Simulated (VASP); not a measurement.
# MoGe₂: density of states

MoGe₂ in the orthorhombic space group Pnma; a = 6.320 Å, b = 3.435 Å and c = 8.549 Å. Calculated in VASP with the PBEsol functional (a plane-wave cutoff of 450 eV and 8 × 14 × 6 k-points). The cell was relaxed with PBEsol. Zero is the Fermi level.

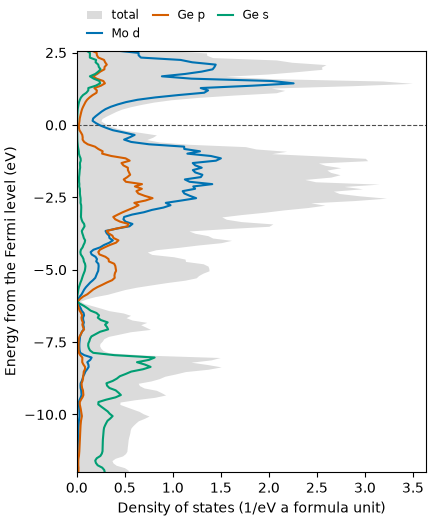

At the Fermi level there are 0.31 states per eV and formula unit; within 0.3 eV of it the states are mostly Mo d (about 70 %). That is little: over the 2 eV below, the mean is 1.9, so the Fermi level sits in a dip. Free of electron–phonon enhancement, the electronic heat capacity that goes with it has γ = 0.74 mJ/(mol K²). The curves by orbital and the shares of the total count only what lies inside spheres round the atoms; the rest lies between them. The run leaves out spin–orbit coupling, which splits some of these states by up to a few tenths of an eV.

The run (VASP, SCF and DOS, PBEsol, Ge2Mo, 12 atoms, k-mesh 8×14×6, cutoff 450 eV) took 19 min on 2 MPI ranks of Intel Xeon Platinum 8259CL at 2.50GHz (Skylake/Cascade Lake), shared host.
